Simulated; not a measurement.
# Preparing La2O3 (P-3m1) as a host crystal, part 4 of 4

Aim: the runs on the perfect crystal La2O3 (P-3m1) that a defect calculation needs first.

Plane-wave PAW DFT, PBEsol; single point of the host's primitive cell on a dense mesh; PAW set soft_1 (the session's first sound run).

So far: Set-up; Primitive cell on a dense mesh; Self-consistent run; Defect free supercell relaxed from its symmetric sites; Defect free supercell relaxed from displaced atoms.

## Step 5: Defect free supercell relaxed from displaced atoms (continued)

Level of this step: plane-wave PAW DFT, PBEsol; relaxation of the defect-free supercell from random displacements, a test of the host's stability; PAW set soft_1.

Relaxation path:

```tsv
step	energy less that of the first step (eV)	largest force component (eV/Å)
1	0.0000	1.4446
2	-0.1983	2.2884
3	-2.3947	0.0455
4	-2.3947	0.0455
5	-2.3746	0.1668
6	-2.4322	0.0556
7	-2.4679	0.0815
8	-2.4857	0.1516
9	-2.6223	0.0413
10	-2.6419	0.0061
11	-2.6419	0.0061
12	-2.6418	0.0338
13	-2.6424	0.0281
14	-2.6434	0.0019
15	-2.6434	0.0019
16	-2.6435	0.0067
```

Relaxation steps 5, 12 were tried and not accepted.

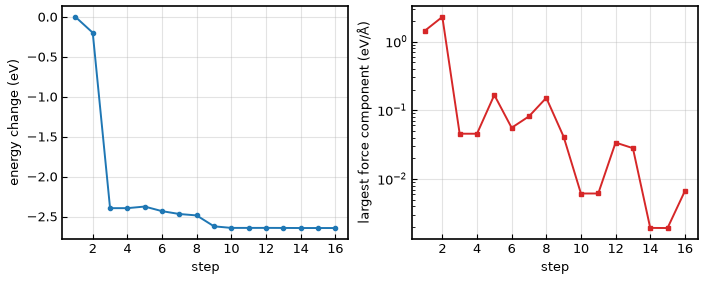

Energy and largest force along the relaxation.

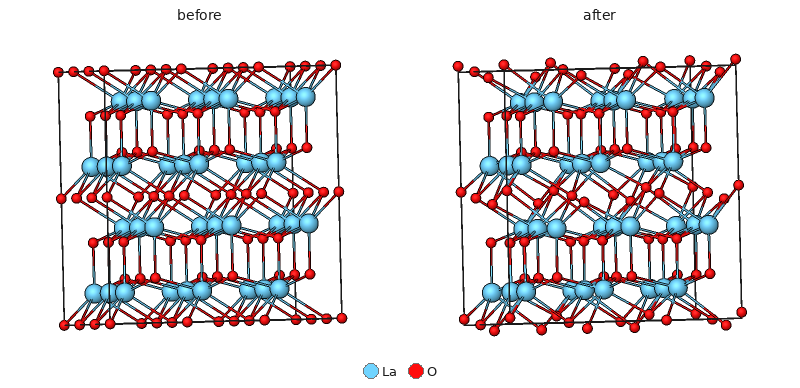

Before and after, at one scale. Bonds to atoms that aren't drawn are left out.

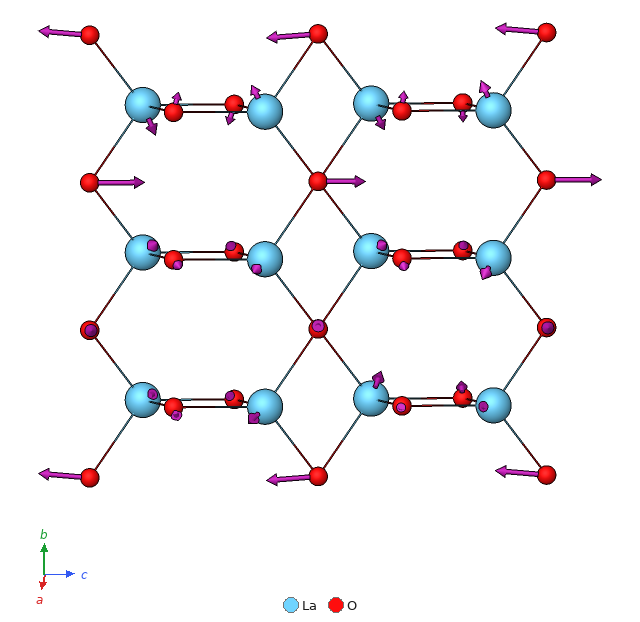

Displacements in the relaxation from the typed sites, exaggerated, the mean shift taken out; the longest in the cell stands for 0.34 Å. Drawn is a slice 4 Å thick, seen along the normal of the bc plane.

The atoms that moved most (Å, from the sites as typed, ahead of the random displacement, the mean shift of all atoms taken out):

```tsv
atom	dx	dy	dz	length
O55	0.001	0.001	0.343	0.343
O80	0.001	0.001	0.327	0.327
O10	0.001	0.000	0.325	0.325
O20	0.022	0.014	-0.322	0.323
O40	-0.002	-0.027	-0.321	0.323
O90	-0.025	0.012	-0.321	0.322
O85	0.026	-0.004	-0.319	0.320
O15	-0.020	-0.021	-0.317	0.318
```

The relaxation ends 29 meV an atom lower than the displaced start, with a largest force component of 0.0067 eV/Å.

## Step 6: Summary of results

```json
{
 "supercell relaxed in its symmetry less the displaced and relaxed one": "0.252 eV",
 "energy an atom at one point at (¼, ¼, ¼) less that on the dense mesh": "0.000 eV"
}
```

What this shows: Step 4: From the first step to the last the energy fell by 0.407 eV, and the largest move was 0.038 Å (La22 and 35 other atoms alike). Step 5: The energy fell by 2.643 eV from the randomly displaced start; against the sites as typed, O55 ends farthest off, by 0.34 Å, once the mean shift is taken out. The symmetric structure is not the lowest in this supercell: displaced atoms fall into a lower one. All at zero temperature.

Measured cost of this study's runs, whether or not they are used above (PBEsol, La2O3, cutoff 420 eV), all on 8 threads of Arm Neoverse V2, shared host:

| run | atoms | k-mesh | runs | wall time |
| --- | --- | --- | --- | --- |
| SCF | 5 | 8×8×5 | 1 | 0.91 s |
| SCF | 90 | 1×1×1 | 1 | 9.3 s |
| relaxation of atoms | 90 | 1×1×1 | 2 | 54 s to 4.9 min each |

[Logs are printed without paths, hosts, clocks, repeated set-up lines and the standing remarks that a program may print on its own settings, such as how far it seeks lower states.]

[Hosts, paths, dates, database ids (printed as entryN), source tags and the programs' standing remarks are cut or masked in the printed files.]

[Runs of the host that timed out are not shown.]

[For some hosts the program warned that the k-mesh of the response run may be too coarse for force constants and the static dielectric constant; such warnings are not always shown.]
